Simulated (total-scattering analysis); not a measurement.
# Thermal motion in the fcc solid solution Cu₀.₈₄Ni₀.₁₆

500 atoms of the fcc solid solution Cu₀.₈₄Ni₀.₁₆ were heated step by step at zero pressure. The method: classical molecular dynamics, EAM universal-3 functions (Foiles, Baskes and Daw, Phys. Rev. B 33, 7983 (1986)). On the left stands the X-ray G(r) at four temperatures, each an average over 5.2 ps, on the right the mean square displacement along one direction. The run at 1590 K is left out, neither a sound crystal nor a full liquid.

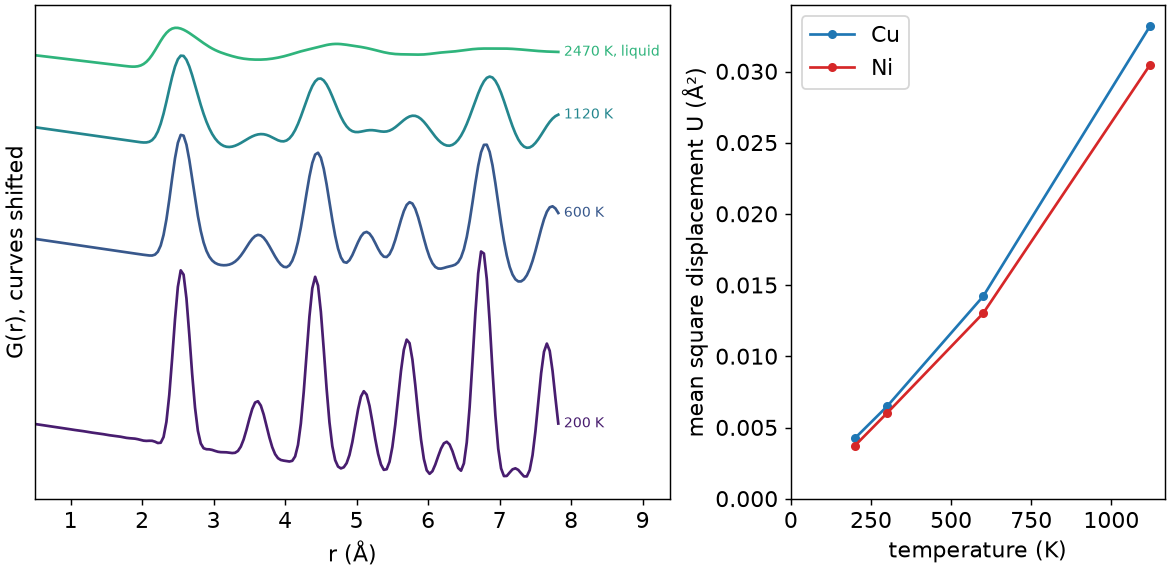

The peaks of G(r) are the distances between atoms; small ripples between them can come from the limited range of Q. Heating makes them wider and lower, since every atom swings further: U of Cu grows from 0.0043 Å² at 200 K to 0.033 Å² at 1120 K. Over that range T rises 5.6-fold and U between 7.8-fold (Cu) and 8.1-fold (Ni), more than in proportion, since the vibrations aren't quite harmonic. The motion is classical, so U goes to zero with the temperature; real atoms keep their zero-point motion. The crystal still holds at 1120 K, and the run at 2470 K is liquid. The melting point can't be read off from that: a small perfect crystal without a surface overheats, so it may even lie below 1120 K.

Unless a measurement is named, the values are calculated.

The run (LAMMPS, dynamics of 29462 steps in all, Cu209Ni41, 500 atoms) took 14 s on 1 thread of AMD EPYC 9R45 (Zen 5), shared host.
